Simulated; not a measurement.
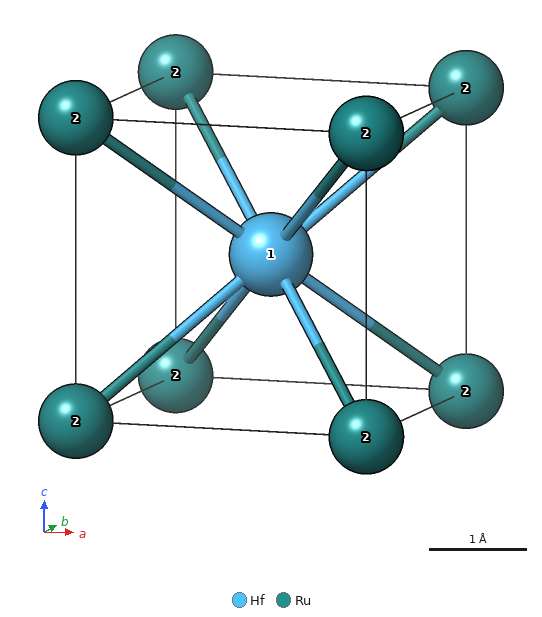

Figure 1. The structure as given in the input (ball-and-stick view of the cell of the calculation, seen slightly off an axis; atoms are numbered from 1 in the order of the input). An atom can appear more than once, as a periodic image.

Run report: HfRu, geometry relaxation (part 1 of 2)

- system: HfRu (Pm-3m, 2 atoms in the cell)
- method: DFT r2SCAN, scalar-relativistic, plane waves, PAW, no spin polarisation

The structure was made by swapping elements on the sites of another compound; it need not be a known phase. It belongs to a series of runs on one base structure; here: Fe -> Ru, Ti -> Hf on all its sites, cell and atoms relaxed. Figures and captions count atoms from 1; the log counts them from 0 in places.

### Input
```yaml
crystal:
  lattice:
    - [3.1902690577, 0.0, 0.0]
    - [0.0, 3.1902690577, 0.0]
    - [0.0, 0.0, 3.1902690577]
  atoms:
    - { symbol: Hf, position: [0.5, 0.5, 0.5] }
    - { symbol: Ru, position: [0.0, 0.0, 0.0] }
basis:
  ecutwfc: 500
kpoints:
  mp_grid: { grid: [6, 6, 6] }
hamiltonian:
  xc: r2scan
scf:
  occupations: { method: gaussian, width: 0.1 }
output:
  forces: true
  stress: true
  eigenvalues: true
relax:
  adjacent_minimum: "off"
  f_tol: 0.05
  max_steps: 60
  cell: { stress_tol: 0.5 }
```

Machine: 1 thread of Oxide Virtual Turin-like (Zen 5), 32 GiB of memory available, shared host.

Launch command:
```bash
dft run input.yaml --threads 1 --pin off --max-ram 2560MiB --backend cpu --events-out ev --progress --plain --runs-dir out
```

### What the program printed
```
Engine: dft, x86_64-unknown-linux-gnu
Pseudopotentials: kind: paw
Pseudopotential: Hf, paw, valence charge 26, recommended cutoff 500 eV (meta_gga), Hf.paw
Pseudopotential: Ru, paw, valence charge 16, recommended cutoff 500 eV (meta_gga), Ru.paw
Functional definition: r2SCAN
  parameter k0 = 0.174
  parameter k1 = 0.065
  parameter a1 = 4.9479
  exchange = r2scan_x(k0 = k0, k1 = k1, a1 = a1)
  correlation = r2scan_c
Crystal: 2 atoms, lattice volume = 32.470 Å³
Basis set: ecut = 500 eV, 799 PW (Γ), exchange–correlation on 96×96×96 points (64 copies of the dense FFT grid, shifted against one another)
Bands: 26, of which v1, the nominal top of the filled ones, is band 21 counted from 1 (20 counted from 0)
Symmetry: 48 space group operations
Space group: Pm-3m (ITA 221), of the structure as read, at distance tolerance 3.2e-5 Å
k-points: 20 of 216
Non-local potential: Hf, projectors of the file, l = 0: 3, l = 1: 2, l = 2: 2, l = 3: 3
Non-local potential: Ru, projectors of the file, l = 0: 3, l = 1: 2, l = 2: 2, l = 3: 1
PAW form: soft (Blöchl's): semilocal exchange-correlation on the pseudo side does not see the compensation charge
PAW frozen core: Hf, regenerated for the run's functional (the file was generated under x = pbe(κ = 0.804, μ = 0.2195149727645171), c = pbe(β = 0.06672455060314922))
PAW frozen core: Ru, regenerated for the run's functional (the file was generated under x = pbe(κ = 0.804, μ = 0.2195149727645171), c = pbe(β = 0.06672455060314922))
PAW one-centre angular grid: Hf, 974 points (default); XC on 160 Gauss nodes
PAW one-centre angular grid: Ru, 590 points (default); XC on 160 Gauss nodes
Initial density: superposition of atomic densities (neutral atoms: chi_scale 0, normalization atom), corrected by the library's trained network
Initial wavefunctions: pseudopotential atomic-orbital guess
Functional: x = r2scan, c = r2scan; τ floored in thin density (d = 2e-4 eV/Å³)
SCF iter   1: F=—  HF=-21625.396495 eV  |F-HF|=—  |Δ(HF+E_count)|=         —  Δρ=1.72e-2  dr2=1.03e-1  dr2_τ=5.21e-2  ethr=1.77e-3  ⟨swp⟩=4.7  Hψ=1839  notcnv=0
preconditioner: auto → Resta (q_TF=auto, 2.848 Å⁻¹)  ε∞=6.4  [insulator: Δε(μ)=0.184 eV  Ē_g=15.829 eV  σ=0.100 eV  W_gap=0.53  n_scr=18 (ndim 8)  ℏωp=36.9 eV  f_vac=0.000  D(μ)=1.48/eV (n_scr^D=18)  ε∞_Penn≈6.4]
SCF iter   2: F=—  HF=-21625.415469 eV  |F-HF|=—  |Δ(HF+E_count)|=   1.90e-2  Δρ=1.29e-2  dr2=9.45e-2  dr2_τ=1.63e-2  ethr=2.46e-4  ⟨swp⟩=2.0  Hψ=1042  notcnv=0  defer=14
preconditioner: auto → Kerker (q_TF=auto, 2.848 Å⁻¹)  [metal: Δε(μ)=0.020 eV  Ē_g=15.520 eV  σ=0.100 eV  W_gap=0.11  n_scr=18 (ndim 8)  ℏωp=36.9 eV  f_vac=0.000  D(μ)=1.07/eV (n_scr^D=6)]
SCF iter   3: F=—  HF=-21625.403134 eV  |F-HF|=—  |Δ(HF+E_count)|=   1.23e-2  Δρ=4.35e-3  dr2=2.85e-3  dr2_τ=2.37e-4  ethr=2.25e-4  ⟨swp⟩=2.4  Hψ=731  notcnv=0  defer=14
SCF iter   4: F=—  HF=-21625.403655 eV  |F-HF|=—  |Δ(HF+E_count)|=   5.20e-4  Δρ=1.56e-3  dr2=3.43e-4  dr2_τ=4.20e-5  ethr=6.78e-6  ⟨swp⟩=2.1  Hψ=739  notcnv=0  defer=14
SCF iter   5: F=—  HF=-21625.403730 eV  |F-HF|=—  |Δ(HF+E_count)|=   7.56e-5  Δρ=2.16e-4  dr2=7.73e-6  dr2_τ=1.32e-6  ethr=8.17e-7  ⟨swp⟩=2.0  Hψ=908  notcnv=0  defer=14
SCF iter   6: F=—  HF=-21625.403735 eV  |F-HF|=—  |Δ(HF+E_count)|=   4.80e-6  Δρ=6.50e-5  dr2=1.21e-6  dr2_τ=5.67e-7  ethr=1.84e-8  ⟨swp⟩=2.0  Hψ=920  notcnv=0  defer=14
SCF iter   7: F=—  HF=-21625.403735 eV  |F-HF|=—  |Δ(HF+E_count)|=   9.54e-8  Δρ=2.46e-5  dr2=2.13e-7  dr2_τ=1.60e-8  ethr=2.88e-9  ⟨swp⟩=2.0  Hψ=868  notcnv=0  defer=14
SCF iter   8: F=-21625.403735 eV  HF=-21625.403735 eV  |F-HF|=7.85e-9  |Δ(HF+E_count)|=   4.29e-8  Δρ=5.69e-6  dr2=1.25e-8  dr2_τ=2.02e-9  ethr=2.38e-10  ⟨swp⟩=6.6  Hψ=2047  notcnv=0
SCF 1 converged in 8 iterations: F = -21625.403735 eV  dr2 = 1.25e-8
  greatest PAW one-centre occupation: 0.998 electrons in one spin orbital (limit 2), on the Hf atom at site 0 (counted from 0), in its partial waves of l = 3
relax step   1: F+E_penalty+E_count = -21625.40373484 eV  Δ(F+E_penalty+E_count) = +0.000e0 eV  max|allowed force component| = 2.485e-29 eV/Å  Δτ_max = 0.0000 Å  P = +8.852 GPa  Ω = 32.470 Å³  (8 SCF iters, dr2 threshold 1.00e-7 eV, accepted)
Crystal: 2 atoms, lattice volume = 36.610 Å³
Basis set: ecut = 500 eV, 925 PW (Γ), exchange–correlation on 96×96×96 points (64 copies of the dense FFT grid, shifted against one another)
Initial density: handed on by an earlier stage of this run
Initial wavefunctions: those handed on with the density
SCF iter   1: F=—  HF=-21624.767283 eV  |F-HF|=—  |Δ(HF+E_count)|=         —  Δρ=4.49e-2  dr2=1.37e0  dr2_τ=5.67e-1  ethr=3.10e-3  ⟨swp⟩=5.1  Hψ=2231  notcnv=0
preconditioner: auto → Resta (q_TF=auto, 2.791 Å⁻¹)  ε∞=6.2  [insulator: Δε(μ)=0.357 eV  Ē_g=15.178 eV  σ=0.100 eV  W_gap=0.80  n_scr=18 (ndim 8)  ℏωp=34.7 eV  f_vac=0.000  D(μ)=0.45/eV (n_scr^D=0)  ε∞_Penn≈6.2]
SCF iter   2: F=—  HF=-21625.421335 eV  |F-HF|=—  |Δ(HF+E_count)|=   6.54e-1  Δρ=4.20e-2  dr2=9.73e-1  dr2_τ=1.95e-1  ethr=3.10e-3  ⟨swp⟩=2.5  Hψ=973  notcnv=0  defer=15
SCF iter   3: F=—  HF=-21625.313786 eV  |F-HF|=—  |Δ(HF+E_count)|=   1.08e-1  Δρ=8.22e-3  dr2=1.83e-2  dr2_τ=1.73e-3  ethr=2.32e-3  ⟨swp⟩=2.0  Hψ=751  notcnv=0  defer=14
SCF iter   4: F=—  HF=-21625.311850 eV  |F-HF|=—  |Δ(HF+E_count)|=   1.94e-3  Δρ=2.17e-3  dr2=1.66e-3  dr2_τ=4.97e-4  ethr=4.36e-5  ⟨swp⟩=2.1  Hψ=948  notcnv=0  defer=13
SCF iter   5: F=—  HF=-21625.311735 eV  |F-HF|=—  |Δ(HF+E_count)|=   1.15e-4  Δρ=6.41e-3  dr2=1.78e-2  dr2_τ=1.31e-3  ethr=3.96e-6  ⟨swp⟩=2.0  Hψ=932  notcnv=0  defer=13
SCF iter   6: F=—  HF=-21625.309698 eV  |F-HF|=—  |Δ(HF+E_count)|=   2.04e-3  Δρ=2.98e-4  dr2=2.61e-5  dr2_τ=4.60e-6  ethr=3.96e-6  ⟨swp⟩=2.0  Hψ=931  notcnv=0  defer=13
SCF iter   7: F=—  HF=-21625.309697 eV  |F-HF|=—  |Δ(HF+E_count)|=   2.03e-7  Δρ=2.70e-4  dr2=3.33e-5  dr2_τ=2.11e-6  ethr=6.21e-8  ⟨swp⟩=2.9  Hψ=1153  notcnv=0  defer=12
SCF iter   8: F=—  HF=-21625.309693 eV  |F-HF|=—  |Δ(HF+E_count)|=   4.53e-6  Δρ=6.35e-5  dr2=1.61e-6  dr2_τ=1.49e-7  ethr=6.21e-8  ⟨swp⟩=2.8  Hψ=928  notcnv=0  defer=12
SCF iter   9: F=-21625.309692 eV  HF=-21625.309692 eV  |F-HF|=9.43e-8  |Δ(HF+E_count)|=   1.15e-6  Δρ=1.72e-5  dr2=7.52e-8  dr2_τ=1.34e-8  ethr=4.76e-10  ⟨swp⟩=7.8  Hψ=2894  notcnv=0
SCF 2 converged in 9 iterations: F = -21625.309692 eV  dr2 = 7.52e-8
relax step   2: F+E_penalty+E_count = -21625.30969170 eV  Δ(F+E_penalty+E_count) = +9.404e-2 eV  max|allowed force component| = 1.236e-29 eV/Å  Δτ_max = 0.0000 Å  P = -13.890 GPa  Ω = 36.610 Å³  energy of the carried Pulay correction = -1.514e-3 eV  (9 SCF iters, dr2 threshold 2.00e-7 eV, rejected (line search))
Crystal: 2 atoms, lattice volume = 33.965 Å³
Basis set: ecut = 500 eV, 847 PW (Γ), exchange–correlation on 96×96×96 points (64 copies of the dense FFT grid, shifted against one another)
iter 1 solved again at ethr=1.04e-3 eV; its pass at ethr=3.10e-3 eV (dr2=4.35e-1 eV) is discarded
SCF iter   1: F=—  HF=-21625.241364 eV  |F-HF|=—  |Δ(HF+E_count)|=         —  Δρ=2.58e-2  dr2=4.35e-1  dr2_τ=2.07e-1  ethr=1.04e-3  ⟨swp⟩=1.0  Hψ=2506  notcnv=0
preconditioner: auto → Resta (q_TF=auto, 2.827 Å⁻¹)  ε∞=6.4  [insulator: Δε(μ)=0.135 eV  Ē_g=15.569 eV  σ=0.100 eV  W_gap=0.60  n_scr=18 (ndim 8)  ℏωp=36.0 eV  f_vac=0.000  D(μ)=0.92/eV (n_scr^D=6)  ε∞_Penn≈6.4]
SCF iter   2: F=—  HF=-21625.470620 eV  |F-HF|=—  |Δ(HF+E_count)|=   2.29e-1  Δρ=2.42e-2  dr2=2.97e-1  dr2_τ=6.24e-2  ethr=1.04e-3  ⟨swp⟩=2.0  Hψ=742  notcnv=0
SCF iter   3: F=—  HF=-21625.438573 eV  |F-HF|=—  |Δ(HF+E_count)|=   3.20e-2  Δρ=2.99e-3  dr2=1.72e-3  dr2_τ=2.87e-4  ethr=7.08e-4  ⟨swp⟩=2.0  Hψ=729  notcnv=0  defer=9
SCF iter   4: F=—  HF=-21625.438622 eV  |F-HF|=—  |Δ(HF+E_count)|=   4.89e-5  Δρ=1.16e-3  dr2=2.18e-4  dr2_τ=7.53e-5  ethr=4.09e-6  ⟨swp⟩=2.0  Hψ=947  notcnv=0  defer=9
SCF iter   5: F=—  HF=-21625.438510 eV  |F-HF|=—  |Δ(HF+E_count)|=   1.12e-4  Δρ=6.18e-4  dr2=2.00e-4  dr2_τ=1.41e-5  ethr=5.19e-7  ⟨swp⟩=2.0  Hψ=909  notcnv=0  defer=9
SCF iter   6: F=—  HF=-21625.438494 eV  |F-HF|=—  |Δ(HF+E_count)|=   1.62e-5  Δρ=1.15e-4  dr2=6.40e-6  dr2_τ=9.70e-7  ethr=4.75e-7  ⟨swp⟩=2.0  Hψ=740  notcnv=0  defer=9
SCF iter   7: F=—  HF=-21625.438512 eV  |F-HF|=—  |Δ(HF+E_count)|=   1.74e-5  Δρ=5.70e-5  dr2=1.03e-6  dr2_τ=1.19e-7  ethr=1.52e-8  ⟨swp⟩=2.6  Hψ=963  notcnv=0  defer=9
SCF iter   8: F=—  HF=-21625.438511 eV  |F-HF|=—  |Δ(HF+E_count)|=   1.35e-7  Δρ=3.26e-5  dr2=5.87e-7  dr2_τ=3.23e-8  ethr=2.46e-9  ⟨swp⟩=2.0  Hψ=663  notcnv=0  defer=9
SCF iter   9: F=—  HF=-21625.438511 eV  |F-HF|=—  |Δ(HF+E_count)|=   7.21e-8  Δρ=1.34e-5  dr2=7.09e-8  dr2_τ=5.00e-9  ethr=1.40e-9  ⟨swp⟩=2.0  Hψ=655  notcnv=0  defer=9
SCF iter  10: F=-21625.438511 eV  HF=-21625.438511 eV  |F-HF|=2.58e-10  |Δ(HF+E_count)|=   1.11e-8  Δρ=1.63e-6  dr2=3.79e-10  dr2_τ=5.84e-11  ethr=4.76e-12  ⟨swp⟩=5.6  Hψ=2475  notcnv=0
SCF 3 converged in 10 iterations: F = -21625.438511 eV  dr2 = 3.79e-10
relax step   3: F+E_penalty+E_count = -21625.43851132 eV  Δ(F+E_penalty+E_count) = -3.478e-2 eV  max|allowed force component| = 7.363e-30 eV/Å  Δτ_max = 0.0000 Å  P = -0.871 GPa  Ω = 33.965 Å³  energy of the carried Pulay correction = -5.684e-4 eV  (10 SCF iters, accepted)
Crystal: 2 atoms, lattice volume = 33.825 Å³
iter 1 solved again at ethr=4.33e-6 eV; its pass at ethr=3.10e-3 eV (dr2=1.82e-3 eV) is discarded
SCF iter   1: F=—  HF=-21625.438318 eV  |F-HF|=—  |Δ(HF+E_count)|=         —  Δρ=1.67e-3  dr2=1.78e-3  dr2_τ=6.56e-4  ethr=4.33e-6  ⟨swp⟩=2.0  Hψ=1984  notcnv=0
preconditioner: auto → Kerker (q_TF=auto, 2.829 Å⁻¹)  [metal: Δε(μ)=0.004 eV  Ē_g=15.508 eV  σ=0.100 eV  W_gap=0.03  n_scr=18 (ndim 8)  ℏωp=36.1 eV  f_vac=0.000  D(μ)=1.73/eV (n_scr^D=18)]
SCF iter   2: F=—  HF=-21625.439018 eV  |F-HF|=—  |Δ(HF+E_count)|=   7.00e-4  Δρ=1.18e-3  dr2=6.20e-4  dr2_τ=1.93e-4  ethr=4.24e-6  ⟨swp⟩=2.0  Hψ=650  notcnv=0
SCF iter   3: F=—  HF=-21625.438972 eV  |F-HF|=—  |Δ(HF+E_count)|=   4.67e-5  Δρ=2.19e-4  dr2=1.18e-5  dr2_τ=1.07e-6  ethr=1.48e-6  ⟨swp⟩=1.2  Hψ=551  notcnv=0
SCF iter   4: F=—  HF=-21625.438970 eV  |F-HF|=—  |Δ(HF+E_count)|=   1.72e-6  Δρ=9.20e-5  dr2=2.12e-6  dr2_τ=3.69e-7  ethr=2.80e-8  ⟨swp⟩=2.1  Hψ=880  notcnv=0
SCF iter   5: F=—  HF=-21625.438968 eV  |F-HF|=—  |Δ(HF+E_count)|=   1.37e-6  Δρ=5.07e-5  dr2=1.42e-6  dr2_τ=6.60e-8  ethr=5.05e-9  ⟨swp⟩=2.0  Hψ=942  notcnv=0
SCF iter   6: F=-21625.438968 eV  HF=-21625.438968 eV  |F-HF|=1.01e-7  |Δ(HF+E_count)|=   2.02e-8  Δρ=1.32e-5  dr2=7.87e-8  dr2_τ=6.60e-9  ethr=4.76e-10  ⟨swp⟩=3.6  Hψ=2162  notcnv=0
SCF 4 converged in 6 iterations: F = -21625.438968 eV  dr2 = 7.87e-8
```

The r2SCAN cell relaxation behind this (2 atoms in its input) took 8.1 s of wall time on one thread of virtual AMD Turin (Zen 5). The machine was shared with other jobs. The program was a development build.
